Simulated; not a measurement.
# CH₃F₃O₂W: one molecule under many settings, part 2 of 2

Gaussian basis; the settings change from run to run.

### 7 BHLYP/def2-TZVPP

Set apart from the defaults: high accuracy.

Input file in.yaml:

```yaml
crystal:
  periodic: [false, false, false]
  atoms:
    - {symbol: C, position_ang: [0.535370, -1.647639, -0.266129]}
    - {symbol: O, position_ang: [-0.366581, -0.574886, -0.223400]}
    - {symbol: W, position_ang: [-0.510591, 1.215843, 0.176238]}
    - {symbol: O, position_ang: [-2.114556, 1.385463, 0.641654]}
    - {symbol: F, position_ang: [-0.455378, 1.628615, -1.638686]}
    - {symbol: F, position_ang: [0.236050, 2.903239, 0.412720]}
    - {symbol: F, position_ang: [0.462282, 0.821548, 1.726145]}
    - {symbol: H, position_ang: [-0.030532, -2.580131, -0.260852]}
    - {symbol: H, position_ang: [1.188267, -1.609517, 0.610890]}
    - {symbol: H, position_ang: [1.138668, -1.593632, -1.175778]}
basis:
  gaussian: {orbitals: def2-TZVPP}
hamiltonian: {xc: {name: BHLYP}}
accuracy: high
output: {forces: true}
```

On the command line:

```
> dft run in.yaml --threads 4 --pin off --events-out ev --progress --plain --max-ram 11315MiB
```

Log, shortened:

```text
Functional definition: BHLYP
  name "BHLYP"
  cite "Becke, J. Chem. Phys. 98, 1372 (1993) doi:10.1063/1.464304"
  cite "Becke, Phys. Rev. A 38, 3098 (1988) doi:10.1103/PhysRevA.38.3098"
  cite "Lee, Yang & Parr, Phys. Rev. B 37, 785 (1988) doi:10.1103/PhysRevB.37.785"
[...]
5017 factors; integrals over basis functions are off by at most 5.5e-8 eV
[...]
mean field -15159.46384876 eV, -557.1000209882 hartree, gradient 4.9e-8 eV, S^2 0.000000; 0 other end points of the search recorded, 0 dependent functions left out
[...]
reference -15159.46388126 eV, -557.1000221828 hartree; 33, 33 occupied and 251, 251 virtual orbitals, 5017 factors
Total energy: -15159.46388126 eV, -557.1000221828 hartree
Atom 0 at     0.535370    -1.647639    -0.266129 Å, force     0.203516    -0.276381     0.003456 eV/Å
Atom 1 at    -0.366581    -0.574886    -0.223400 Å, force     0.118934     0.378346     0.052117 eV/Å
Atom 2 at    -0.510591     1.215843     0.176238 Å, force    -0.937707    -0.021125     0.259860 eV/Å
Atom 3 at    -2.114556     1.385463     0.641654 Å, force     1.016966    -0.086033    -0.292721 eV/Å
Atom 4 at    -0.455378     1.628615    -1.638686 Å, force     0.035026    -0.060553     0.327343 eV/Å
Atom 5 at     0.236050     2.903239     0.412720 Å, force    -0.060954    -0.298322    -0.066502 eV/Å
Atom 6 at     0.462282     0.821548     1.726145 Å, force    -0.129913     0.088563    -0.285172 eV/Å
Atom 7 at    -0.030532    -2.580131    -0.260852 Å, force     0.176135     0.305344    -0.002423 eV/Å
Atom 8 at     1.188267    -1.609517     0.610890 Å, force    -0.216494    -0.016643    -0.281153 eV/Å
Atom 9 at     1.138668    -1.593632    -1.175778 Å, force    -0.205507    -0.013194     0.285195 eV/Å
Dipole moment:     0.371109    -0.753809    -0.179691 e Å
```

Wall time 33 s (4 threads of Arm Neoverse V1, shared host); peak memory 2.5 GiB.

Largest force 1.062 eV/Å, dipole 4.13 D.

### 8 PBE/def2-mTZVPP

Set apart from the defaults: atoms shaken by 0.15 Å, D3(BJ) with three-body dispersion, high accuracy.

Input file in.yaml:

```yaml
crystal:
  periodic: [false, false, false]
  atoms:
    - {symbol: C, position_ang: [0.602346, -1.415557, -0.457832]}
    - {symbol: O, position_ang: [-0.203712, -0.517842, -0.308370]}
    - {symbol: W, position_ang: [-0.539460, 1.212519, 0.104456]}
    - {symbol: O, position_ang: [-2.070952, 1.348982, 0.558300]}
    - {symbol: F, position_ang: [-0.486463, 1.998793, -1.608926]}
    - {symbol: F, position_ang: [0.054468, 2.696611, 0.489068]}
    - {symbol: F, position_ang: [0.229912, 0.844744, 1.609401]}
    - {symbol: H, position_ang: [0.112484, -2.551807, -0.199116]}
    - {symbol: H, position_ang: [1.258836, -1.309864, 0.608326]}
    - {symbol: H, position_ang: [1.185080, -1.402145, -1.432844]}
basis:
  gaussian: {orbitals: def2-mTZVPP}
hamiltonian: {xc: {name: PBE}, dispersion: d3bjatm}
accuracy: high
output: {forces: true}
```

Launched as before.

Log, shortened:

```text
Functional definition: PBE
  name "PBE"
  cite "Perdew, Burke & Ernzerhof, Phys. Rev. Lett. 77, 3865 (1996) doi:10.1103/PhysRevLett.77.3865"
  parent pbe
[...]
3911 factors; integrals over basis functions are off by at most 1.7e-8 eV
[...]
mean field -15152.06311440 eV, -556.8280490168 hartree, gradient 6.5e-8 eV, S^2 0.000000; 0 other end points of the search recorded, 0 dependent functions left out
[...]
reference -15152.06311916 eV, -556.8280491919 hartree; 33, 33 occupied and 157, 157 virtual orbitals, 3911 factors
Total energy: -15152.27176963 eV, -556.8357169551 hartree
Atom 0 at     0.602346    -1.415557    -0.457832 Å, force     6.504739    -9.109091     2.804626 eV/Å
Atom 1 at    -0.203712    -0.517842    -0.308370 Å, force    -6.779265     4.224290    -1.477164 eV/Å
Atom 2 at    -0.539460     1.212519     0.104456 Å, force    -0.740714    -6.348376    -8.824175 eV/Å
Atom 3 at    -2.070952     1.348982     0.558300 Å, force    -8.431977     0.205622     2.177200 eV/Å
Atom 4 at    -0.486463     1.998793    -1.608926 Å, force    -0.000025    -0.350888    -1.678169 eV/Å
Atom 5 at     0.054468     2.696611     0.489068 Å, force     4.952882    12.352407     2.968555 eV/Å
Atom 6 at     0.229912     0.844744     1.609401 Å, force     3.616641    -2.310869     6.869330 eV/Å
Atom 7 at     0.112484    -2.551807    -0.199116 Å, force     1.056205     2.330108    -1.243280 eV/Å
Atom 8 at     1.258836    -1.309864     0.608326 Å, force    -0.018815    -0.737013    -2.565973 eV/Å
Atom 9 at     1.185080    -1.402145    -1.432844 Å, force    -0.159672    -0.256190     0.969049 eV/Å
Dipole moment:     0.363717    -0.445155    -0.051434 e Å
```

Wall time 12 s (4 threads of Arm Neoverse V1, shared host); peak memory 1 GiB.

Largest force 13.635 eV/Å, dipole 2.77 D.

### 9 B2GP-PLYP/def2-SVPD

This run has unrestricted orbitals, the search for lower states set to off.

Input file in.yaml:

```yaml
crystal:
  periodic: [false, false, false]
  atoms:
    - {symbol: C, position_ang: [0.535370, -1.647639, -0.266129]}
    - {symbol: O, position_ang: [-0.366581, -0.574886, -0.223400]}
    - {symbol: W, position_ang: [-0.510591, 1.215843, 0.176238]}
    - {symbol: O, position_ang: [-2.114556, 1.385463, 0.641654]}
    - {symbol: F, position_ang: [-0.455378, 1.628615, -1.638686]}
    - {symbol: F, position_ang: [0.236050, 2.903239, 0.412720]}
    - {symbol: F, position_ang: [0.462282, 0.821548, 1.726145]}
    - {symbol: H, position_ang: [-0.030532, -2.580131, -0.260852]}
    - {symbol: H, position_ang: [1.188267, -1.609517, 0.610890]}
    - {symbol: H, position_ang: [1.138668, -1.593632, -1.175778]}
basis:
  gaussian: {orbitals: def2-SVPD}
magnetization: {spin_polarized: true, initial_magnetization: 0}
hamiltonian: {xc: {name: B2GP-PLYP}}
scf: {lower_state_search: off}
output: {forces: true}
```

Same command.

Log, shortened:

```text
Functional definition: B2GP-PLYP
  name "B2GP-PLYP"
  cite "Karton, Tarnopolsky, Lamère, Schatz & Martin, J. Phys. Chem. A 112, 12868 (2008) doi:10.1021/jp801805p"
  cite "Becke, Phys. Rev. A 38, 3098 (1988) doi:10.1103/PhysRevA.38.3098"
  cite "Lee, Yang & Parr, Phys. Rev. B 37, 785 (1988) doi:10.1103/PhysRevB.37.785"
[...]
1864 factors; integrals over basis functions are off by at most 1.2e-3 eV
[...]
mean field -15117.46197282 eV, -555.5564805175 hartree, gradient 2.9e-6 eV, S^2 0.000000; 0 other end points of the search recorded, 0 dependent functions left out
6 core orbitals not correlated: weight in the atoms' cores, before any rotation towards them, 1.000 or more for the frozen orbitals, at most 0.000 for the correlated occupied ones
reference -15117.46211631 eV, -555.5564857904 hartree; 27, 27 occupied and 161, 161 virtual orbitals, 1864 factors
[...]
Atom 1 at    -0.366581    -0.574886    -0.223400 Å, force    -0.126817    -0.383694    -0.077083 eV/Å
Atom 2 at    -0.510591     1.215843     0.176238 Å, force     0.828190    -0.264651    -0.348012 eV/Å
Atom 3 at    -2.114556     1.385463     0.641654 Å, force    -1.451484     0.151978     0.421504 eV/Å
Atom 4 at    -0.455378     1.628615    -1.638686 Å, force    -0.053421     0.204272    -0.793665 eV/Å
Atom 5 at     0.236050     2.903239     0.412720 Å, force     0.284732     0.777186     0.131734 eV/Å
Atom 6 at     0.462282     0.821548     1.726145 Å, force     0.356663    -0.179511     0.691309 eV/Å
Atom 7 at    -0.030532    -2.580131    -0.260852 Å, force    -0.071465    -0.124238     0.003053 eV/Å
Atom 8 at     1.188267    -1.609517     0.610890 Å, force     0.063170     0.035018     0.115482 eV/Å
Atom 9 at     1.138668    -1.593632    -1.175778 Å, force     0.063701     0.025594    -0.114430 eV/Å
Dipole moment:     0.280839    -0.777898    -0.158466 e Å
Checks for a lower state left out: starts, cluster_reference, orbital_swaps, neighbouring_geometries, increment
```

Run time: 35 s. Hardware: 4 threads of Arm Neoverse V1, shared host; peak memory 1.2 GiB.

Largest force 1.519 eV/Å, dipole 4.04 D, ⟨S²⟩ 0.000.

### 10 wB97X-V/x2c-TZVPPall

Set apart from the defaults: charge +1, multiplicity 2, restricted open-shell orbitals, coordinates scaled by 1.25.

Input file in.yaml:

```yaml
crystal:
  periodic: [false, false, false]
  atoms:
    - {symbol: C, position_ang: [0.669212, -2.059549, -0.332661]}
    - {symbol: O, position_ang: [-0.458226, -0.718608, -0.279250]}
    - {symbol: W, position_ang: [-0.638238, 1.519803, 0.220297]}
    - {symbol: O, position_ang: [-2.643194, 1.731828, 0.802067]}
    - {symbol: F, position_ang: [-0.569223, 2.035768, -2.048357]}
    - {symbol: F, position_ang: [0.295063, 3.629048, 0.515900]}
    - {symbol: F, position_ang: [0.577852, 1.026935, 2.157681]}
    - {symbol: H, position_ang: [-0.038165, -3.225164, -0.326065]}
    - {symbol: H, position_ang: [1.485334, -2.011897, 0.763613]}
    - {symbol: H, position_ang: [1.423336, -1.992040, -1.469723]}
basis:
  gaussian: {orbitals: x2c-TZVPPall}
total_charge: 1
magnetization: {spin_polarized: false, initial_magnetization: 1}
hamiltonian: {xc: {name: wB97X-V}}
```

The command is unchanged.

Log, shortened:

```text
Functional definition: wB97X-V
  name "wB97X-V"
  cite "Mardirossian & Head-Gordon, Phys. Chem. Chem. Phys. 16, 9904 (2014) doi:10.1039/C3CP54374A"
  cite "Becke, J. Chem. Phys. 107, 8554 (1997) doi:10.1063/1.475007"
  cite "Vydrov & Van Voorhis, J. Chem. Phys. 133, 244103 (2010) doi:10.1063/1.3521275"
[...]
      + integral(e_c_pw_opposite_spin*poly(b97_u_opposite, cos0, cos1)) + vv10(b, c)
2038 factors; their error is unknown
335 factors; integrals over basis functions are off by at most 1.4e-4 eV
[...]
mean field -452665.19286259 eV, -16635.1390102124 hartree, gradient 1.4e-5 eV, S^2 0.750000; 4 other end points of the search recorded, 0 dependent functions left out
reference -452665.19285888 eV, -16635.1390100761 hartree; 63, 62 occupied and 262, 263 virtual orbitals, 2038 factors
Total energy: -452665.19285888 eV, -16635.1390100761 hartree
Relativity: scalar
```

Run time: 3.5 min. Hardware: 4 threads of Arm Neoverse V1, shared host; peak memory 3.7 GiB.

### 11 The runs in one table

| level | charge | multiplicity | geometry | functions | energy (eV) | time |
| --- | --- | --- | --- | --- | --- | --- |
| PBE0-DH/x2c-TZVPPall | 0 | 1 | relaxed | 325 | -452659.689 | 2.3 min |
| revPBE/def2-TZVPP | 0 | 3 | relaxed | 284 | -15163.105 | 3.1 min |
| wB97X/def2-TZVPP | 0 | 1 | scaled | 284 | -15151.208 | 8 s |
| wPBEh/def2-TZVPP | 0 | 1 | relaxed | 284 | -15156.910 | 8 s |
| PBE-QIDH/def2-TZVPD | 0 | 3 | relaxed | 307 | -15145.388 | 89 s |
| BHLYP/def2-TZVPP | 0 | 1 | relaxed | 284 | -15159.464 | 33 s |
| PBE/def2-mTZVPP | 0 | 1 | shaken | 190 | -15152.272 | 12 s |
| B2GP-PLYP/def2-SVPD | 0 | 1 | relaxed | 194 | -15135.171 | 35 s |
| wB97X-V/x2c-TZVPPall | 1 | 2 | scaled | 325 | -452665.193 | 3.5 min |

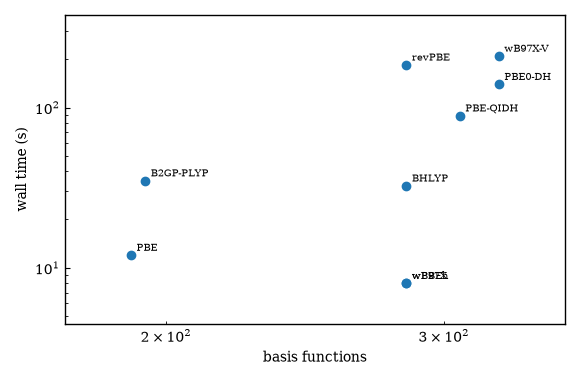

Wall time against the number of basis functions (shared host).

### 12 What came out

What follows sums up all 2 parts.

| quantity | value |
| --- | --- |
| runs | 9 |
| quickest | wB97X/def2-TZVPP, 8 s |
| slowest | wB97X-V/x2c-TZVPPall, 3.5 min |
| spread of total energies, same state and geometry | 437524.5 eV |
| dipole, same state and geometry | 4.04 to 4.13 D |

In words: Run time spans a factor of 26, from wB97X/def2-TZVPP to wB97X-V/x2c-TZVPPall. The jobs differ in tasks and options as well as level. Total energies at one charge and spin differ by 437525 eV between levels, so only differences within one level mean anything. Some of these runs are scalar-relativistic and others not, which shifts the totals of all-electron atoms past neon by several eV an atom and more; core potentials, where a basis has them, take the core out of the total altogether. At the PBE0-D4/def2-TZVP geometry and in the same state, the sound runs without point charges leave forces up to 1.52 eV/Å (B2GP-PLYP/def2-SVPD), against 13.6 eV/Å where the atoms were moved. At that geometry and state the dipole changes by 2 % between the lowest and highest value.
